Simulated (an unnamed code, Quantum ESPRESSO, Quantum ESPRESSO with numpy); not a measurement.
# Quantum ESPRESSO and the unnamed code on the carriers of BeSe, part 2 of 4

Aim: do two plane-wave programs agree on the gap, masses and deformation potentials of BeSe?

Quantum ESPRESSO 7.5 and the unnamed code; DFT LDA, scalar-relativistic, plane waves, GBRV ultrasoft pseudopotentials (the session's first sound run).

So far, gap on the ground-state mesh (eV): step 2 (ground state, Quantum ESPRESSO) 2.39.

The database entry behind the starting cell differs from later determinations by our own check (about 1.3 % short), so it need not match the best structure at ambient conditions.

## 3. Bands over the whole zone, Quantum ESPRESSO

Transport needs the bands over the whole zone. They are solved at fixed density on 22×22×22 points, with empty bands.

nscf.in reads:

```
&control
  verbosity = 'high'
   calculation = 'nscf'
   prefix = 'x'
   outdir = './tmp'
   pseudo_dir = './pseudo'
/
&system
  nbnd = 13
   ibrav = 0
   nat = 2
   ntyp = 2
   ecutwfc = 45.0
   ecutrho = 270.0
   occupations = 'fixed'
/
&electrons
  diago_full_acc = .true.
  diago_thr_init = 1.0d-9
   conv_thr = 1.0d-12
   mixing_beta = 0.7
   electron_maxstep = 100
/
ATOMIC_SPECIES
 Be      9.0122  Be.upf
 Se     78.9710  Se.upf
CELL_PARAMETERS angstrom
     0.000000000    2.542290231    2.542290231
     2.542290231    0.000000000    2.542290231
     2.542290231    2.542290231    0.000000000
ATOMIC_POSITIONS crystal
 Be     0.000000000   0.000000000   0.000000000
 Se     0.250000000   0.250000000   0.250000000
K_POINTS automatic
 22 22 22 0 0 0
```

Launch:

```sh
$ OMP_NUM_THREADS=1 mpirun -n 4 pw.x -nk 4 -in nscf.in > nscf.out
```

The program printed:

```text
[banner, memory and clock lines left out]
Program PWSCF v.7.5

     Atomic positions and unit cell read from directory:
     ./tmp/x.save/

     Message from routine setup:
     using ibrav=0 with symmetry is DISCOURAGED, use correct ibrav instead

     G-vector sticks info

     bravais-lattice index     =            0
     lattice parameter (alat)  =       6.7942  a.u.
     unit-cell volume          =     221.7696 (a.u.)^3
     number of atoms/cell      =            2
     number of atomic types    =            2
     number of electrons       =        10.00
     number of Kohn-Sham states=           13
     kinetic-energy cutoff     =      45.0000  Ry
     charge density cutoff     =     270.0000  Ry
     Exchange-correlation= SLA  PZ   NOGX NOGC
                           (   1   1   0   0   0   0   0)

     celldm(1)=   6.794210  celldm(2)=   0.000000  celldm(3)=   0.000000
     celldm(4)=   0.000000  celldm(5)=   0.000000  celldm(6)=   0.000000

     crystal axes: (cart. coord. in units of alat)
               a(1) = (   0.000000   0.707107   0.707107 )
               a(2) = (   0.707107   0.000000   0.707107 )
               a(3) = (   0.707107   0.707107   0.000000 )

     reciprocal axes: (cart. coord. in units 2 pi/alat)
               b(1) = ( -0.707107  0.707107  0.707107 )
               b(2) = (  0.707107 -0.707107  0.707107 )
               b(3) = (  0.707107  0.707107 -0.707107 )

     PseudoPot. # 1 for Be read from file:
     ./pseudo/Be.upf
     Pseudo is Ultrasoft, Zval =  4.0
     Using radial grid of  769 points,  6 beta functions with:
                l(1) =   0
                l(2) =   0
                l(3) =   0
                l(4) =   1
                l(5) =   1
                l(6) =   2
     Q(r) pseudized with 10 coefficients,  rinner =    1.000   1.000   1.000
                                                       1.000   1.000

     PseudoPot. # 2 for Se read from file:
     ./pseudo/Se.upf
     Pseudo is Ultrasoft + core correction, Zval =  6.0
     Using radial grid of  877 points,  6 beta functions with:
                l(1) =   0
                l(2) =   0
                l(3) =   1
                l(4) =   1
                l(5) =   2
                l(6) =   2
     Q(r) pseudized with  8 coefficients,  rinner =    1.300   1.300   1.300
                                                       1.300   1.300

     atomic species   valence    mass     pseudopotential
     Be                4.00     9.01220     Be( 1.00)
     Se                6.00    78.97100     Se( 1.00)

     24 Sym. Ops. (no inversion) found

   Cartesian axes

     site n.     atom                  positions (alat units)
         1        Be     tau(   1) = (   0.0000000   0.0000000   0.0000000  )
         2        Se     tau(   2) = (   0.3535534   0.3535534   0.3535534  )

   Crystallographic axes

     site n.     atom                  positions (cryst. coord.)
         1        Be     tau(   1) = (  0.0000000  0.0000000  0.0000000  )
         2        Se     tau(   2) = (  0.2500000  0.2500000  0.2500000  )

     number of k points=   328
                       cart. coord. in units 2pi/alat
        k(    1) = (   0.0000000   0.0000000   0.0000000), wk =   0.0001878
        k(    2) = (   0.0321412   0.0321412  -0.0321412), wk =   0.0015026
        k(    3) = (   0.0642824   0.0642824  -0.0642824), wk =   0.0015026
        k(    4) = (   0.0964237   0.0964237  -0.0964237), wk =   0.0015026
        k(    5) = (   0.1285649   0.1285649  -0.1285649), wk =   0.0015026
        k(    6) = (   0.1607061   0.1607061  -0.1607061), wk =   0.0015026
        [...]

                       cryst. coord.
        k(    1) = (   0.0000000   0.0000000   0.0000000), wk =   0.0001878
        k(    2) = (   0.0000000   0.0000000   0.0454545), wk =   0.0015026
        k(    3) = (   0.0000000   0.0000000   0.0909091), wk =   0.0015026
        k(    4) = (   0.0000000   0.0000000   0.1363636), wk =   0.0015026
        k(    5) = (   0.0000000   0.0000000   0.1818182), wk =   0.0015026
        k(    6) = (  -0.0000000  -0.0000000   0.2272727), wk =   0.0015026
        [...]

     Dense  grid:    16529 G-vectors     FFT dimensions: (  36,  36,  36)

     Smooth grid:     9185 G-vectors     FFT dimensions: (  30,  30,  30)

     The potential is recalculated from file :
     ./tmp/x.save/charge-density

     Starting wfcs are    9 randomized atomic wfcs +    4 random wfcs

     Band Structure Calculation
     Davidson diagonalization with overlap

     Computing kpt #:     1  of    82 on this pool

     Computing kpt #:     2  of    82 on this pool

     Computing kpt #:     3  of    82 on this pool

     Computing kpt #:     4  of    82 on this pool

     Computing kpt #:     5  of    82 on this pool

     Computing kpt #:     6  of    82 on this pool

     Computing kpt #:     7  of    82 on this pool

     Computing kpt #:     8  of    82 on this pool

     Computing kpt #:     9  of    82 on this pool

     Computing kpt #:    10  of    82 on this pool

     Computing kpt #:    11  of    82 on this pool

     Computing kpt #:    12  of    82 on this pool

     Computing kpt #:    13  of    82 on this pool

     Computing kpt #:    14  of    82 on this pool

     Computing kpt #:    15  of    82 on this pool

     Computing kpt #:    16  of    82 on this pool

[...]
Computing kpt #:    75  of    82 on this pool

     Computing kpt #:    76  of    82 on this pool

     Computing kpt #:    77  of    82 on this pool

     Computing kpt #:    78  of    82 on this pool

     Computing kpt #:    79  of    82 on this pool

     Computing kpt #:    80  of    82 on this pool

     Computing kpt #:    81  of    82 on this pool

     Computing kpt #:    82  of    82 on this pool

     ethr =  1.00E-09,  avg # of iterations = 54.4

     End of band structure calculation

          k = 0.0000 0.0000 0.0000 (  1139 PWs)   bands (ev):

   -92.2814  -8.4724   5.5964   5.5964   5.5964  10.0196  10.5383  10.5383
    10.5383  17.6562  18.3175  18.3175  20.1319

          k = 0.0321 0.0321-0.0321 (  1133 PWs)   bands (ev):

   -92.2814  -8.4508   5.3634   5.5631   5.5631  10.0877  10.5933  10.5933
    10.7093  17.6786  18.0585  18.0585  20.0673

          k = 0.0643 0.0643-0.0643 (  1134 PWs)   bands (ev):

   -92.2814  -8.3867   4.7793   5.4701   5.4701  10.1417  10.7459  10.7459
    11.2556  17.5911  17.5911  17.7268  19.9426

          k = 0.0964 0.0964-0.0964 (  1137 PWs)   bands (ev):

   -92.2814  -8.2821   4.0277   5.3343   5.3343  10.1438  10.9620  10.9620
    12.0244  17.1805  17.1805  17.7483  19.9009

     [... levels at further points cut ...]
          k =-0.7071 0.3214-0.0000 (  1134 PWs)   bands (ev):

   -92.2813  -6.5291   1.0421   1.6177   2.1081  11.3904  12.6361  12.9972
    14.0664  19.1333  19.3461  21.8945  22.7058

     highest occupied, lowest unoccupied level (ev):     5.5964    7.9881

     XML data file, pseudopotentials, collected wavefunctions
```

Hardware: 4 MPI ranks of Arm Neoverse V2, shared host.

This step gave:

```
gap on the band mesh : 2.392 eV
```

## 4. Effective masses, Quantum ESPRESSO

Central differences along 13 directions give the curvature at each extremum. Two step lengths are used, which the caption names.

bands.in, as its differences from nscf.in of step 3:

```diff
@@ -2,3 +2,3 @@
   verbosity = 'high'
-   calculation = 'nscf'
+   calculation = 'bands'
    prefix = 'x'
@@ -33,3 +33,12 @@
  Se     0.250000000   0.250000000   0.250000000
-K_POINTS automatic
- 22 22 22 0 0 0
+K_POINTS crystal
+ 106
+   0.000000000 -0.500000000 -0.500000000 1
+   0.000000000 -0.483815278 -0.483815278 1
+   0.016184722 -0.500000000 -0.483815278 1
+   0.016184722 -0.483815278 -0.500000000 1
+   0.011444327 -0.488555673 -0.477111346 1
+  -0.011444327 -0.488555673 -0.500000000 1
+   0.011444327 -0.477111346 -0.488555673 1
+  -0.011444327 -0.500000000 -0.488555673 1
+      [... 98 more points cut here ...]
```

Launch:

```sh
$ OMP_NUM_THREADS=1 mpirun -n 4 pw.x -nk 4 -in bands.in > bands.out
```

The program printed:

```text
[banner, memory and clock lines left out]
Program PWSCF v.7.5

     Atomic positions and unit cell read from directory:
     ./tmp/x.save/

     Message from routine setup:
     using ibrav=0 with symmetry is DISCOURAGED, use correct ibrav instead

     G-vector sticks info

     bravais-lattice index     =            0
     lattice parameter (alat)  =       6.7942  a.u.
     unit-cell volume          =     221.7696 (a.u.)^3
     number of atoms/cell      =            2
     number of atomic types    =            2
     number of electrons       =        10.00
     number of Kohn-Sham states=           13
     kinetic-energy cutoff     =      45.0000  Ry
     charge density cutoff     =     270.0000  Ry
     Exchange-correlation= SLA  PZ   NOGX NOGC
                           (   1   1   0   0   0   0   0)

     celldm(1)=   6.794210  celldm(2)=   0.000000  celldm(3)=   0.000000
     celldm(4)=   0.000000  celldm(5)=   0.000000  celldm(6)=   0.000000

     crystal axes: (cart. coord. in units of alat)
               a(1) = (   0.000000   0.707107   0.707107 )
               a(2) = (   0.707107   0.000000   0.707107 )
               a(3) = (   0.707107   0.707107   0.000000 )

     reciprocal axes: (cart. coord. in units 2 pi/alat)
               b(1) = ( -0.707107  0.707107  0.707107 )
               b(2) = (  0.707107 -0.707107  0.707107 )
               b(3) = (  0.707107  0.707107 -0.707107 )

     PseudoPot. # 1 for Be read from file:
     ./pseudo/Be.upf
     Pseudo is Ultrasoft, Zval =  4.0
     Using radial grid of  769 points,  6 beta functions with:
                l(1) =   0
                l(2) =   0
                l(3) =   0
                l(4) =   1
                l(5) =   1
                l(6) =   2
     Q(r) pseudized with 10 coefficients,  rinner =    1.000   1.000   1.000
                                                       1.000   1.000

     PseudoPot. # 2 for Se read from file:
     ./pseudo/Se.upf
     Pseudo is Ultrasoft + core correction, Zval =  6.0
     Using radial grid of  877 points,  6 beta functions with:
                l(1) =   0
                l(2) =   0
                l(3) =   1
                l(4) =   1
                l(5) =   2
                l(6) =   2
     Q(r) pseudized with  8 coefficients,  rinner =    1.300   1.300   1.300
                                                       1.300   1.300

     atomic species   valence    mass     pseudopotential
     Be                4.00     9.01220     Be( 1.00)
     Se                6.00    78.97100     Se( 1.00)

     24 Sym. Ops. (no inversion) found

   Cartesian axes

     site n.     atom                  positions (alat units)
         1        Be     tau(   1) = (   0.0000000   0.0000000   0.0000000  )
         2        Se     tau(   2) = (   0.3535534   0.3535534   0.3535534  )

   Crystallographic axes

     site n.     atom                  positions (cryst. coord.)
         1        Be     tau(   1) = (  0.0000000  0.0000000  0.0000000  )
         2        Se     tau(   2) = (  0.2500000  0.2500000  0.2500000  )

     number of k points=   106
                       cart. coord. in units 2pi/alat
        k(    1) = (  -0.7071068   0.0000000   0.0000000), wk =   0.0188679
        k(    2) = (  -0.6842181   0.0000000  -0.0000000), wk =   0.0188679
        k(    3) = (  -0.7071068   0.0228887  -0.0000000), wk =   0.0188679
        k(    4) = (  -0.7071068   0.0000000   0.0228887), wk =   0.0188679
        k(    5) = (  -0.6909221   0.0161847  -0.0000000), wk =   0.0188679
        k(    6) = (  -0.6909221  -0.0161847  -0.0000000), wk =   0.0188679
        [...]

                       cryst. coord.
        k(    1) = (   0.0000000  -0.5000000  -0.5000000), wk =   0.0188679
        k(    2) = (  -0.0000000  -0.4838153  -0.4838153), wk =   0.0188679
        k(    3) = (   0.0161847  -0.5000000  -0.4838153), wk =   0.0188679
        k(    4) = (   0.0161847  -0.4838153  -0.5000000), wk =   0.0188679
        k(    5) = (   0.0114443  -0.4885557  -0.4771113), wk =   0.0188679
        k(    6) = (  -0.0114443  -0.4885557  -0.5000000), wk =   0.0188679
        [...]

     Dense  grid:    16529 G-vectors     FFT dimensions: (  36,  36,  36)

     Smooth grid:     9185 G-vectors     FFT dimensions: (  30,  30,  30)

     The potential is recalculated from file :
     ./tmp/x.save/charge-density

     Starting wfcs are    9 randomized atomic wfcs +    4 random wfcs

     Band Structure Calculation
     Davidson diagonalization with overlap

     Computing kpt #:     1  of    27 on this pool

     Computing kpt #:     2  of    27 on this pool

     Computing kpt #:     3  of    27 on this pool

     Computing kpt #:     4  of    27 on this pool

     Computing kpt #:     5  of    27 on this pool

     Computing kpt #:     6  of    27 on this pool

     Computing kpt #:     7  of    27 on this pool

     Computing kpt #:     8  of    27 on this pool

     Computing kpt #:     9  of    27 on this pool

     Computing kpt #:    10  of    27 on this pool

     Computing kpt #:    11  of    27 on this pool

     Computing kpt #:    12  of    27 on this pool

     Computing kpt #:    13  of    27 on this pool

     Computing kpt #:    14  of    27 on this pool

     Computing kpt #:    15  of    27 on this pool

     Computing kpt #:    16  of    27 on this pool

[...]
Computing kpt #:    20  of    27 on this pool

     Computing kpt #:    21  of    27 on this pool

     Computing kpt #:    22  of    27 on this pool

     Computing kpt #:    23  of    27 on this pool

     Computing kpt #:    24  of    27 on this pool

     Computing kpt #:    25  of    27 on this pool

     Computing kpt #:    26  of    27 on this pool

     Computing kpt #:    27  of    27 on this pool

     ethr =  1.00E-09,  avg # of iterations = 58.8

     End of band structure calculation

          k =-0.7071 0.0000 0.0000 (  1138 PWs)   bands (ev):

   -92.2814  -6.5687   0.3496   2.8000   2.8000   7.9881   9.7357  17.4600
    17.4600  20.4732  20.4768  22.1841  22.1841

          k =-0.6842 0.0000-0.0000 (  1130 PWs)   bands (ev):

   -92.2813  -6.5759   0.3616   2.8047   2.8047   7.9954   9.7417  17.4263
    17.4263  20.2950  20.6283  22.2248  22.2248

          k =-0.7071 0.0229-0.0000 (  1126 PWs)   bands (ev):

   -92.2813  -6.5683   0.3538   2.7899   2.7910   8.0117   9.7550  17.4294
    17.4419  20.4248  20.4294  22.0964  22.2116

          k =-0.7071 0.0000 0.0229 (  1126 PWs)   bands (ev):

   -92.2813  -6.5683   0.3538   2.7899   2.7910   8.0117   9.7550  17.4294
    17.4419  20.4248  20.4294  22.0964  22.2116

     [... levels at further points cut ...]
          k = 0.0099-0.0099-0.0099 (  1139 PWs)   bands (ev):

   -92.2814  -8.4703   5.5731   5.5932   5.5932  10.0286  10.5436  10.5436
    10.5531  17.6585  18.2882  18.2882  20.1251

     XML data file, pseudopotentials, collected wavefunctions
```

Hardware: 4 MPI ranks.

Numbers from this step:

```
gap                             : 2.392 eV
least direct gap at the extrema : 4.423 eV
```

Principal masses from central differences at 0.008 and 0.03 1/Å; none where several bands meet, where no mass tensor could be fitted or where the gap at the point is too small for a parabola; 0.04 and 0.08 1/Å away from Γ, extrapolated to zero step, since the plane-wave count jumps with k. Band extrema:

| band | point | k1 | k2 | k3 | valleys in the zone | degeneracy | E - E_VBM (eV) | direct gap there (eV) | m1 (m_e) | m2 (m_e) | m3 (m_e) | DOS mass of one valley (m_e) | conductivity mass (m_e) | non-parabolicity (1/eV) |
| --- | --- | --- | --- | --- | --- | --- | --- | --- | --- | --- | --- | --- | --- | --- |
| conduction | X | 0 | -0.5 | -0.5 | 3 | 1 | 2.392 | 5.188 | 0.257 | 0.257 | 0.832 | 0.38 | 0.334 | - |
| valence | Γ | 0 | 0 | 0 | 1 | 3 | 0 | 4.423 | - | - | - | - | - | - |

Cartesian directions of the cell. Directional masses, by row:

```
      band  point  branch from the edge  offset from the edge (eV)  m along 100 (m_e)  m along 010 (m_e)  m along 001 (m_e)  m along 110 (m_e)  m along 101 (m_e)  m along 011 (m_e)  m along 111 (m_e)
conduction      X                     1                          0              0.832              0.257              0.257              0.393              0.393              0.257              0.334
   valence      Γ                     1                          0              0.445              0.445              0.445               3.47               3.47               3.47               1.06
   valence      Γ                     2                          0              0.445              0.445              0.445              0.445              0.445              0.445               1.06
   valence      Γ                     3                          0              0.237              0.237              0.237              0.162              0.162              0.162              0.146
```

The refined gap is 2.392 eV, within a few meV of the value on the ground-state mesh. The valence top is threefold here, which spin–orbit coupling would split.

## 5. Transport from the interpolated bands, Quantum ESPRESSO

Boltzmann transport with one relaxation time: doping only moves the chemical potential, and τ drops out of the Seebeck and Hall coefficients.

This step: DFT LDA, scalar-relativistic, plane waves, GBRV ultrasoft pseudopotentials (Quantum ESPRESSO with numpy post-processing).

This step gave:

* hole density-of-states mass at 300 K: 1.63 m_e, all valleys
* electron density-of-states mass at 300 K: 0.803 m_e, all valleys; rough where light
* gap used: 2.392 eV

Mean of the diagonal. The Seebeck coefficient by n-type doping:

| n-type doping (cm^-3) | 300 K (μV/K) | 600 K (μV/K) | 900 K (μV/K) |
| --- | --- | --- | --- |
| 1.0e17 | -660 | -752 | -807 |
| 1.0e18 | -462 | -554 | -609 |
| 3.0e18 | -368 | -460 | -514 |
| 1.0e19 | -267 | -357 | -411 |
| 3.0e19 | -181 | -266 | -318 |
| 1.0e20 | -103 | -173 | -221 |
| 3.0e20 | -54.6 | -102 | -141 |
| 1.0e21 | -25.5 | -50.9 | -75.5 |

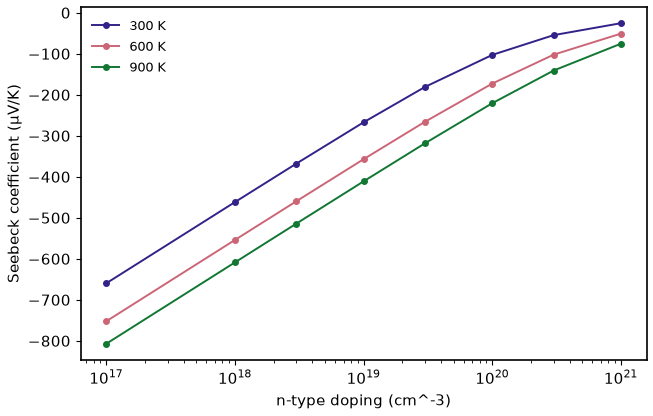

Seebeck coefficient, plotted against n-type doping.

Mean of the diagonal. The Seebeck coefficient by p-type doping:

| p-type doping (cm^-3) | 300 K (μV/K) | 600 K (μV/K) | 900 K (μV/K) |
| --- | --- | --- | --- |
| 1.0e17 | 774 | 854 | 905 |
| 1.0e18 | 575 | 656 | 706 |
| 3.0e18 | 481 | 562 | 612 |
| 1.0e19 | 378 | 458 | 508 |
| 3.0e19 | 285 | 364 | 414 |
| 1.0e20 | 186 | 263 | 312 |
| 3.0e20 | 106 | 175 | 222 |
| 1.0e21 | 51 | 96.3 | 133 |

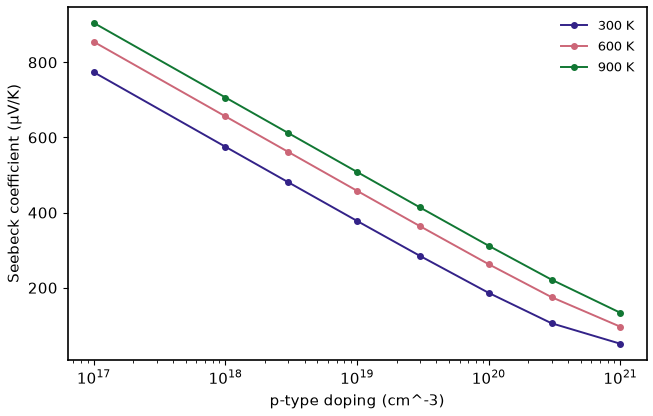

Seebeck coefficient against p-type doping.

Settings: bands on 22×22×22 points, 2036 star functions (5 a point), sums on 120×120×120; no shift of the gap.

(Continued in part 3 of 4.)

[Launcher and loader lines and one remark on files are left out of these logs.]

[Logs are printed without paths, hosts, clocks, repeated set-up lines and the standing remarks that a program may print on its own settings, such as how far it seeks lower states.]

[Hosts, paths, dates, database ids (printed as entryN), source tags and the programs' standing remarks are cut or masked in the printed files.]
